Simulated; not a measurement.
## TePb (Fm-3m): phonons at finite temperature

How do the phonons of TePb change with temperature at fixed cell?

Program: an electronic-structure code. Level of theory: DFT PBE, scalar-relativistic, plane waves, PAW; PAW set soft_1. Results are calculated unless marked as measured.

## (1) Starting point

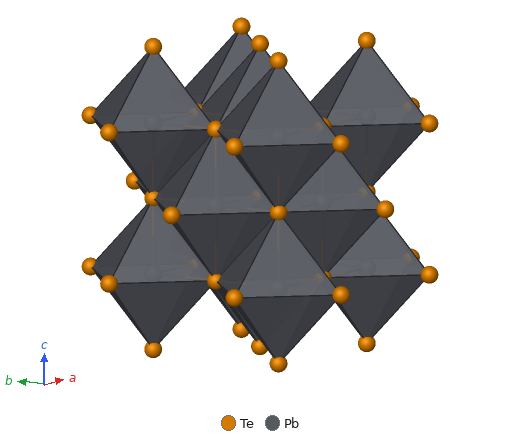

The cell as given, from a free direction (tellurium orange, lead dark grey). This picture shows the conventional cell, with its axes. Some periodic images of atoms are drawn too.

## (2) Probe on a coarse mesh

A cheap single point shows whether the cell is a metal or an insulator and how far it is from rest; that sets the k-mesh and the occupations of what follows.

Contents of input.yaml:

```yaml
crystal:
  lattice:
    - [0.0, 3.231, 3.231]
    - [3.231, 0.0, 3.231]
    - [3.231, 3.231, 0.0]
  atoms:
    - { symbol: Te, position: [0.5, 0.5, 0.5] }
    - { symbol: Pb, position: [0.0, 0.0, 0.0] }
kpoints:
  mp_grid: { grid: [6, 6, 6] }
hamiltonian:
  xc: pbe
  pseudopotentials: { kind: paw, paw: { folder: soft_1 } }
scf:
  occupations: { method: gaussian, width: 0.1 }
  lower_state_search: "off"
output:
  forces: true
  stress: true
  eigenvalues: true
```

The run is started by

```bash
> dft run input.yaml --threads 8 --pin off --max-ram 16384MiB --backend cpu --events-out ev --progress --plain --runs-dir out
```

Numbers of over 12 decimals in the logs are rounded to 6 here.

Log:

```text
Engine: dft, aarch64-unknown-linux-gnu
Pseudopotentials: kind: paw
Pseudopotential: Te, paw, valence charge 16, recommended cutoff 420 eV (normal), soft_1/Te.paw
Pseudopotential: Pb, paw, valence charge 14, recommended cutoff 420 eV (normal), soft_1/Pb.paw
Functional definition: PBE
  parameter kappa = 0.804
  parameter beta = 0.066725
  exchange = pbe_x(kappa = kappa, mu = beta*pi^2/3)
  correlation = pbe_c(beta = beta)
Crystal: 2 atoms, lattice volume = 67.459 Å³
Basis set: ecut = 420 eV, 1363 PW (Γ), exchange–correlation on 64×64×64 points (8 copies of the dense FFT grid, shifted against one another)
Bands: 19, of which v1, the nominal top of the filled ones, is band 15 counted from 1 (14 counted from 0)
Symmetry: 48 space group operations
Space group: Fm-3m (ITA 225), of the structure as read, at distance tolerance 4.1e-5 Å
k-points: 16 of 216
Non-local potential: Te, projectors of the file, l = 0: 2, l = 1: 2, l = 2: 2, l = 3: 1
Non-local potential: Pb, projectors of the file, l = 0: 2, l = 1: 2, l = 2: 2, l = 3: 1
PAW form: soft (Blöchl's): semilocal exchange-correlation on the pseudo side does not see the compensation charge
PAW one-centre angular grid: Te, 590 points (default); XC on 64 Gauss nodes
PAW one-centre angular grid: Pb, 590 points (default); XC on 64 Gauss nodes
Initial density: superposition of atomic densities (chi_scale 0.1, normalization cell, long waves kept (reshape's long-wave potential 0.00 eV rms))
Initial wavefunctions: pseudopotential atomic-orbital guess
Functional: x = pbe(κ = 0.804, μ = 0.219515), c = pbe(β = 0.066725)
SCF iter   1: F=—  HF=-18890.073235 eV  |F-HF|=—  |Δ(HF+E_count)|=         —  Δρ=2.54e-2  dr2=1.23e0  ethr=3.10e-3  ⟨swp⟩=7.4  Hψ=1728  notcnv=0
preconditioner: auto → none  [insulator: Δε(μ)=0.986 eV  Ē_g=14.259 eV  σ=0.100 eV  W_gap=1.00  n_scr=14 (ndim 8)  ℏωp=20.2 eV  f_vac=0.000  D(μ)=0.00/eV (n_scr^D=0)  ε∞_Penn≈3.0]
SCF iter   2: F=—  HF=-18889.709061 eV  |F-HF|=—  |Δ(HF+E_count)|=   3.64e-1  Δρ=8.79e-3  dr2=8.71e-2  ethr=3.10e-3  ⟨swp⟩=3.7  Hψ=726  notcnv=0
SCF iter   3: F=—  HF=-18889.678413 eV  |F-HF|=—  |Δ(HF+E_count)|=   3.06e-2  Δρ=3.58e-3  dr2=6.49e-3  ethr=2.90e-4  ⟨swp⟩=2.9  Hψ=706  notcnv=0
SCF iter   4: F=—  HF=-18889.679507 eV  |F-HF|=—  |Δ(HF+E_count)|=   1.09e-3  Δρ=6.49e-4  dr2=2.49e-4  ethr=2.16e-5  ⟨swp⟩=2.1  Hψ=361  notcnv=0
SCF iter   5: F=—  HF=-18889.679566 eV  |F-HF|=—  |Δ(HF+E_count)|=   5.86e-5  Δρ=9.77e-5  dr2=6.93e-6  ethr=8.29e-7  ⟨swp⟩=2.8  Hψ=531  notcnv=0
SCF iter   6: F=—  HF=-18889.679564 eV  |F-HF|=—  |Δ(HF+E_count)|=   1.76e-6  Δρ=2.33e-5  dr2=2.66e-7  ethr=2.31e-8  ⟨swp⟩=2.0  Hψ=467  notcnv=0
SCF iter   7: F=-18889.679564 eV  HF=-18889.679564 eV  |F-HF|=4.45e-9  |Δ(HF+E_count)|=   3.71e-7  Δρ=3.87e-6  dr2=8.25e-9  ethr=3.33e-10  ⟨swp⟩=7.8  Hψ=1603  notcnv=0
SCF 1 converged in 7 iterations: F = -18889.679564 eV  dr2 = 8.25e-9
  greatest PAW one-centre occupation: 0.998 electrons in one spin orbital (limit 2), on the Te atom at site 0 (counted from 0), in its partial waves of l = 2
SCF converged after 7 iterations
Free energy (F): -18889.679564 eV
Harris-Foulkes:  -18889.679564 eV  (|F-HF|=4.45e-9)
Internal energy: -18889.679564 eV  (E = F + TS)
E sigma→0 (E₀):  -18889.679564 eV
Fermi energy:    9.150614 eV
--- Per-component energies (eV) ---
  E_band       = -313.933844
  E_kinetic    = 464.544696
  E_local      = -2715.782662  (includes V_loc(G=0)·N_el)
  E_nonlocal   = 371.510644
  E_hartree    = 1235.204852
  E_xc         = -328.735780
  E_vxc        = -240.345598  (∫ρ·V_xc dr)
  E_paw        = -15063.502234  (= ΣΔE_a)
  E_vpaw       = -664.269930  (= ΣTr[D̂ρ^β])
  E_aug_tail   = 0.000083  (compensation charges beyond the density's cutoff)
  E_ewald      = -2852.919164
  E_smearing   = -0.000000  (= −TS)
  E_closure    = 0.000000  (closes the sum)
  Σ components = -18889.679564   (vs F -18889.679564, Δ=0.00e0)
--- Forces (eV/Å), atoms counted from 1 ---
  atom   1  Te     0.00000000    -0.00000000     0.00000000
  atom   2  Pb    -0.00000000     0.00000000     0.00000000
  max |Σ_I F_I| component: 2.56e-29 eV/Å
--- Stress (GPa, compression-positive) ---
        2.150324       0.000000      -0.000000
        0.000000       2.150324       0.000000
        0.000000       0.000000       2.150324
  P = ⅓ Tr σ = 2.1503 GPa (21.503 kbar)
--- Band table (eV; the first three rows and the last of 16) ---
  k-point 0: bands = [... 11 lower, 3.1840, 7.4346, 7.4346, 7.4346, 12.8638, 12.8638, 12.8638, 14.6018]
  k-point 1: bands = [... 11 lower, 2.4553, 7.5061, 7.5061, 7.8252, 11.6841, 11.9276, 11.9276, 14.4534]
  k-point 2: bands = [... 11 lower, 1.0590, 7.7193, 7.7193, 8.4027, 10.2455, 10.6377, 10.6377, 15.3999]
  k-point 15: bands = [... 11 lower, 0.9595, 4.6194, 5.4387, 7.5257, 11.5840, 13.1135, 14.7766, 14.8279]
```

It took 0.4 s on 8 threads of Arm Neoverse V1, shared host; peak memory 0.35 GiB.

This step gave:

| Property | Result |
| --- | --- |
| pressure | 2.150 GPa |
| volume per atom | 33.73 Å³/atom |
| gap on the k-mesh | 0.7366 eV |

The start is under 2.2 GPa at this level and looks like an insulator or semiconductor on this mesh.

## (3) Finding the static equilibrium

The vibrations must be taken about the equilibrium of this functional, not about the starting cell, so the structure is relaxed.

input.yaml, the sections that differ from step 2:

```yaml
kpoints:
  mp_grid: { grid: [8, 8, 8] }
scf:
  occupations: { method: gaussian, width: 0.02 }
  lower_state_search: "off"
output:
  forces: true
  stress: true
  eigenvalues: true
  write_density: true
  write_potential: true
  elf: true
  volumetric_format: npy
relax:
  adjacent_minimum: "off"
  f_tol: 0.005
  max_steps: 80
  cell: { stress_tol: 0.05 }
# crystal, hamiltonian: as in step 2
```

Log:

```text
[...]
Crystal: 2 atoms, lattice volume = 67.459 Å³
Basis set: ecut = 420 eV, 1363 PW (Γ), exchange–correlation on 64×64×64 points (8 copies of the dense FFT grid, shifted against one another)
Bands: 19, of which v1, the nominal top of the filled ones, is band 15 counted from 1 (14 counted from 0)
Symmetry: 48 space group operations
[...]
k-points: 29 of 512
[...]
SCF iter   1: F=—  HF=-18890.072273 eV  |F-HF|=—  |Δ(HF+E_count)|=         —  Δρ=2.54e-2  dr2=1.23e0  ethr=3.10e-3  ⟨swp⟩=7.8  Hψ=3180  notcnv=0
[...]
SCF iter   7: F=-18889.678700 eV  HF=-18889.678700 eV  |F-HF|=4.94e-9  |Δ(HF+E_count)|=   3.68e-7  Δρ=3.85e-6  dr2=7.74e-9  ethr=3.33e-10  ⟨swp⟩=11.6  Hψ=4354  notcnv=0
SCF 1 converged in 7 iterations: F = -18889.678700 eV  dr2 = 7.74e-9
[...]
relax step   1: F+E_penalty+E_count = -18889.67869958 eV  Δ(F+E_penalty+E_count) = +0.000e0 eV  max|allowed force component| = 1.262e-29 eV/Å  Δτ_max = 0.0000 Å  P = +2.143 GPa  Ω = 67.459 Å³  (7 SCF iters, dr2 threshold 1.00e-7 eV, accepted)
Crystal: 2 atoms, lattice volume = 71.874 Å³
Basis set: ecut = 420 eV, 1411 PW (Γ), exchange–correlation on 64×64×64 points (8 copies of the dense FFT grid, shifted against one another)
[...]
iter 1 solved again at ethr=3.44e-6 eV; its pass at ethr=3.10e-3 eV (dr2=1.03e-3 eV) is discarded
[...]
SCF iter   5: F=-18889.698444 eV  HF=-18889.698444 eV  |F-HF|=2.89e-8  |Δ(HF+E_count)|=   4.15e-7  Δρ=8.70e-6  dr2=3.31e-8  ethr=6.67e-10  ⟨swp⟩=12.3  Hψ=4295  notcnv=0
SCF 2 converged in 5 iterations: F = -18889.698444 eV  dr2 = 3.31e-8
  Residual-converged pass: ⟨swp⟩=1.0  Hψ=667  notcnv=0  max |occ|·‖R‖ = 7.0e-9 eV (tolerance 1.0e-8 eV)  dr2=3.31e-8  dr2_onsite=4.89e-9  max |Δocc| = 5.3e-210
relax step   2: F+E_penalty+E_count = -18889.69844427 eV  Δ(F+E_penalty+E_count) = -1.974e-2 eV  max|allowed force component| = 2.130e-29 eV/Å  Δτ_max = 0.0000 Å  P = -0.510 GPa  Ω = 71.874 Å³  energy of the carried Pulay correction = -6.504e-4 eV  (5 SCF iters, dr2 threshold 2.00e-7 eV, accepted)
Crystal: 2 atoms, lattice volume = 70.982 Å³
[...]
SCF iter   4: F=-18889.700130 eV  HF=-18889.700130 eV  |F-HF|=2.42e-9  |Δ(HF+E_count)|=   3.10e-7  Δρ=8.06e-6  dr2=4.61e-8  ethr=6.67e-10  ⟨swp⟩=8.1  Hψ=4251  notcnv=0
SCF 3 converged in 4 iterations: F = -18889.700130 eV  dr2 = 4.61e-8
relax step   3: F+E_penalty+E_count = -18889.70013015 eV  Δ(F+E_penalty+E_count) = -1.686e-3 eV  max|allowed force component| = 1.522e-29 eV/Å  Δτ_max = 0.0000 Å  P = -0.045 GPa  Ω = 70.982 Å³  energy of the carried Pulay correction = -5.244e-4 eV  (4 SCF iters, dr2 threshold 2.00e-7 eV, accepted)
[...]
SCF iter   6: F=-18889.700641 eV  HF=-18889.700641 eV  |F-HF|=3.64e-12  |Δ(HF+E_count)|=  9.82e-10  Δρ=4.10e-8  dr2=5.23e-13  ethr=1.00e-12  ⟨swp⟩=7.0  Hψ=2845  notcnv=0
SCF 4 converged in 6 iterations: F = -18889.700641 eV  dr2 = 5.23e-13
relax step   4: F+E_penalty+E_count = -18889.70064095 eV  Δ(F+E_penalty+E_count) = -5.108e-4 eV  max|allowed force component| = 1.315e-29 eV/Å  Δτ_max = 0.0000 Å  P = -0.047 GPa  Ω = 70.982 Å³  stress off target by 4.75e-2 GPa  SCF on the basis re-selected at this cell (its energy is not comparable with the rows above)  (6 SCF iters)
basis re-selected at this cell: Δ(F+E_penalty+E_count) = -5.108e-4 eV, ΔP = -0.003 GPa vs the last step (what re-selecting the basis moved, of the pressure what is left beyond the Pulay correction that the steps carried, after the strain that the cell walked since its last selection, with what the two solves' SCF thresholds leave and, on support functions, any second-order correction that the steps lacked; it is no m [...]
SCF converged after 6 iterations
Free energy (F): -18889.700641 eV
[...]
Internal energy: -18889.700641 eV  (E = F + TS)
E sigma→0 (E₀):  -18889.700641 eV
Fermi energy:    8.396567 eV
[...]
--- Stress (GPa, compression-positive) ---
       -0.047468      -0.000000      -0.000000
       -0.000000      -0.047468      -0.000000
       -0.000000      -0.000000      -0.047468
  P = ⅓ Tr σ = -0.0475 GPa (-0.475 kbar)
--- Band table (eV; the first three rows and the last of 29) ---
  k-point 0: bands = [... 11 lower, 2.2627, 6.8285, 6.8285, 6.8285, 12.0068, 12.0068, 12.0068, 13.9188]
  k-point 1: bands = [... 11 lower, 1.8967, 6.8659, 6.8659, 7.0196, 11.2707, 11.4583, 11.4583, 13.7636]
  k-point 2: bands = [... 11 lower, 1.0468, 6.9813, 6.9813, 7.3954, 10.1362, 10.4927, 10.4927, 14.0471]
  k-point 28: bands = [... 11 lower, 0.1778, 4.5523, 4.5523, 7.7046, 9.7113, 13.1888, 13.1888, 14.7381]
--- Relaxed structure (3 steps of the walk, 3 accepted, 1 SCFs on fresh bases) ---
  F+E_penalty+E_count = -18889.70064095 eV   max|allowed force component| = 1.315e-29 eV/Å   (the final SCF, on the basis selected at the relaxed cell)
  cell:  # Å, volume = 70.9820 Å³
    - [0, 3.286291, 3.286291]
    - [3.286291, 0, 3.286291]
    - [3.286291, 3.286291, 0]
  atoms:
    - { symbol: Te, position: [0.5, 0.5, 0.5] }
    - { symbol: Pb, position: [0, 0, 0] }
```

Elapsed: 2 s, on 8 threads; peak memory 0.41 GiB.

Step by step:

| step | energy less that of the first step (eV) | largest force component (eV/Å) | pressure (GPa) | volume (Å³) |
| --- | --- | --- | --- | --- |
| 1 | 0.0000 | 0.0000 | 2.14 | 67.46 |
| 2 | -0.0197 | 0.0000 | -0.51 | 71.87 |
| 3 | -0.0214 | 0.0000 | -0.04 | 70.98 |
| 4* | -0.0219 | 0.0000 | -0.05 | 70.98 |

Relaxation steps marked * repeat the geometry before them on a plane-wave basis chosen anew for their cell, so energy and pressure can jump there.

The run keeps the 48 symmetry operations that it works with, so distortions that break them were not tested.

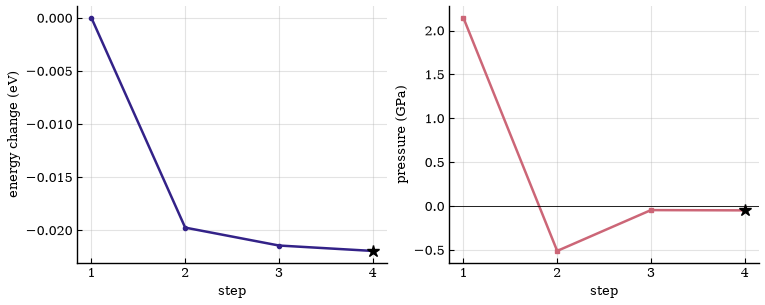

Energy and pressure along the relaxation. Stars mark steps on a basis chosen anew.

| conventional cell, symmetrised | before | after | change |
| --- | --- | --- | --- |
| a (Å) | 6.462 | 6.573 | +1.7 % |
| b (Å) | 6.462 | 6.573 | +1.7 % |
| c (Å) | 6.462 | 6.573 | +1.7 % |
| volume (Å³/atom) | 33.73 | 35.49 | +5.2 % |

The relaxed structure:

```cif
data_structure
_symmetry_space_group_name_H-M 'P 1'
_symmetry_Int_Tables_number 1
_cell_length_a 4.6475
_cell_length_b 4.6475
_cell_length_c 4.6475
_cell_angle_alpha 60.000
_cell_angle_beta 60.000
_cell_angle_gamma 60.000
_cell_volume 70.98
loop_
_atom_site_label
_atom_site_type_symbol
_atom_site_fract_x
_atom_site_fract_y
_atom_site_fract_z
_atom_site_occupancy
Te1 Te 0.50000 0.50000 0.50000 1
Pb2 Pb 0.00000 0.00000 0.00000 1
```

Numbers from this step:

```yaml
pressure: -0.04747 GPa
gap_on_the_k_mesh: 0.8368 eV
volume_per_atom: 35.49 Å³/atom
```

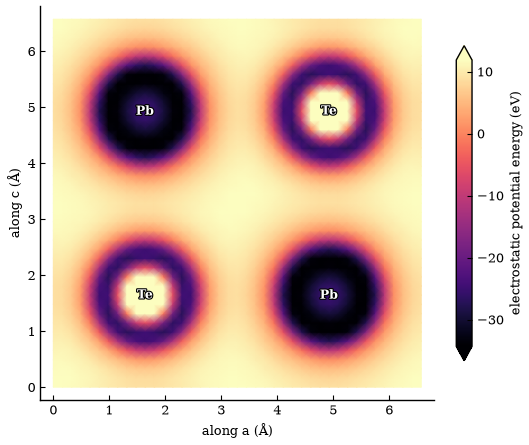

Electrostatic potential energy in the ac plane of the conventional cell at fractional y = 0.000, with atoms of Te and Pb within 0.2 Å of it. With pseudopotentials it is smooth inside the atoms' cores, unlike the true potential. The map starts off the cell's origin, so that atoms lie inside it.

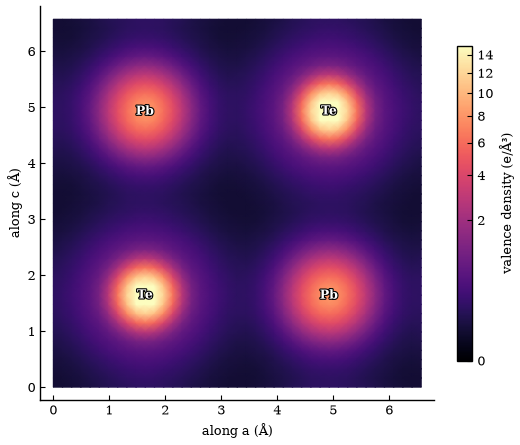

Valence density in the ac plane of the conventional cell at fractional y = 0.000, with atoms of Te and Pb within 0.2 Å of it. It is the smooth field of the valence electrons, not physical close to the nuclei. The map starts off the cell's origin, so that atoms lie inside it. The colour scale is stretched toward low values.

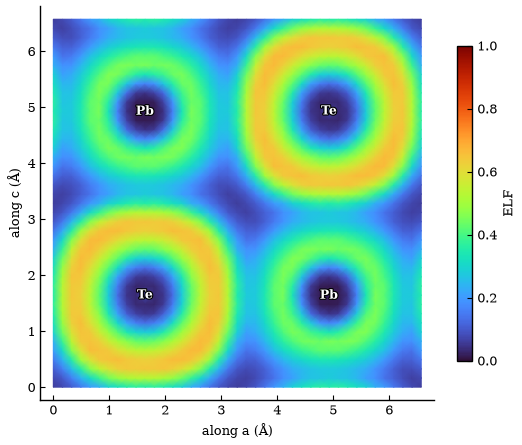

ELF in the ac plane of the conventional cell at fractional y = 0.000, with atoms of Te and Pb within 0.2 Å of it. It is the smooth field of the valence electrons, not physical close to the nuclei. The map starts off the cell's origin, so that atoms lie inside it.

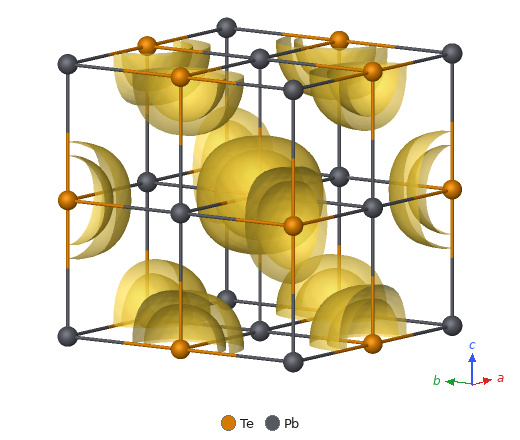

Surface of ELF = 0.59.

The relaxation ends with a pressure of -0.05 GPa.

## (4) Relaxing to small residual forces and stress

The thresholds are tightened for a last relaxation ahead of the phonons, and where mesh or smearing change with them the cell follows.

input.yaml, the sections that differ from step 3:

```yaml
crystal:
  lattice:
    - [0.0, 3.286291441, 3.286291441]
    - [3.286291441, 0.0, 3.286291441]
    - [3.286291441, 3.286291441, 0.0]
  atoms:
    - { symbol: Te, position: [0.5, 0.5, 0.5] }
    - { symbol: Pb, position: [0.0, 0.0, 0.0] }
scf:
  occupations: { method: fixed }
  lower_state_search: "off"
output:
  forces: true
  stress: true
  eigenvalues: true
relax:
  adjacent_minimum: "off"
  f_tol: 0.001
  max_steps: 60
  cell: { stress_tol: 0.01 }
# kpoints, hamiltonian: as in step 3
```

Log:

```text
[...]
Crystal: 2 atoms, lattice volume = 70.982 Å³
Basis set: ecut = 420 eV, 1411 PW (Γ), exchange–correlation on 64×64×64 points (8 copies of the dense FFT grid, shifted against one another)
Bands: 19, of which v1, the nominal top of the filled ones, is band 15 counted from 1 (14 counted from 0)
Symmetry: 48 space group operations
[...]
k-points: 29 of 512
[...]
k-point 28: bands = [... 11 lower, 0.1952, 4.5646, 4.5646, 7.7244, 9.7320, 13.2121, 13.2121, 14.7625]
--- Relaxed structure (2 steps of the walk, 2 accepted, 1 SCFs on fresh bases) ---
[...]
cell:  # Å, volume = 70.8796 Å³
    - [0, 3.284710, 3.284710]
    - [3.284710, 0, 3.284710]
    - [3.284710, 3.284710, 0]
  atoms:
    - { symbol: Te, position: [0.5, 0.5, 0.5] }
    - { symbol: Pb, position: [0, 0, 0] }
[key lines of the parts left out:]
SCF converged after 6 iterations
Free energy (F): -18889.700654 eV
Fermi energy:    8.000272 eV
P = ⅓ Tr σ = 0.0081 GPa (0.081 kbar)
```

The job ended after 1.6 s (8 threads; peak memory 0.4 GiB; 9.7 s of CPU time).

Little changed from the start: no atom moved by 0.005 Å and no cell edge by 0.1 %.

Numbers from this step:

```
pressure          : 0.008091 GPa
gap on the k-mesh : 0.8342 eV
volume per atom   : 35.44 Å³/atom
```

The residual pressure is 0.0081 GPa, small enough for phonons.

## (5) A faulty attempt

This input was changed on purpose, to see how the program answers.

Contents of input.yaml:

```yaml
crystal:
  lattice:
    - [0.0, 3.2847099083, 3.2847099083]
    - [3.2847099083, 0.0, 3.2847099083]
    - [3.2847099083, 3.2847099083, 0.0]
  atoms:
    - { symbol: Te, position: [0.5, 0.5, 0.5] }
    - { symbol: Pb, position: [0.0, 0.0, 0.0] }
kpoints:
  mp_grid: { grid: [6, 6, 6] }
hamiltonian:
  xc: pbe
  pseudopotentials: { kind: paw, paw: { folder: soft_1 } }
scf:
  occupations: { method: fixed }
  lower_state_search: "off"
  max_iter: 80
output:
  eigenvalues: true
phonons:
  supercell: [2, 2, 2]
  dielectric: false
  self_consistent: { temperatures: [] }
```

Log:

```text
Error: YAML parse error: error: line 23 column 36: phonons.self_consistent.temperatures: must list at least one temperature in K, e.g. [100, 200, 300]
  --> <input>:23:36
   |
21 |   supercell: [2, 2, 2]
22 |   dielectric: false
23 |   self_consistent: { temperatures: [] }
   |                                    ^ phonons.self_consistent.temperatures: must list at least one temperature in K, e.g. [100, 200, 300]
```

The job ended after 0.02 s (8 threads; peak memory 0.023 GiB).

The program refused the input before any cycle.

The program's message: “Error: YAML parse error: error: line 23 column 36: phonons.self_consistent.temperatures: must list at least one temperature in K, e.g. [100, 200, 300]
  --> <input>:23:36
   |
21 |   supercell: [2, 2, …”

The fault put into the input: no temperature.

(Continued in part 2 of 3.)

[Logs are printed without paths, hosts, clocks, repeated set-up lines and the standing remarks that a program may print on its own settings, such as how far it seeks lower states.]

[Hosts, paths, dates, database ids (printed as entryN), source tags and the programs' standing remarks are cut or masked in the printed files.]

[A step with changed settings may run another functional than the one named; its input shows which.]
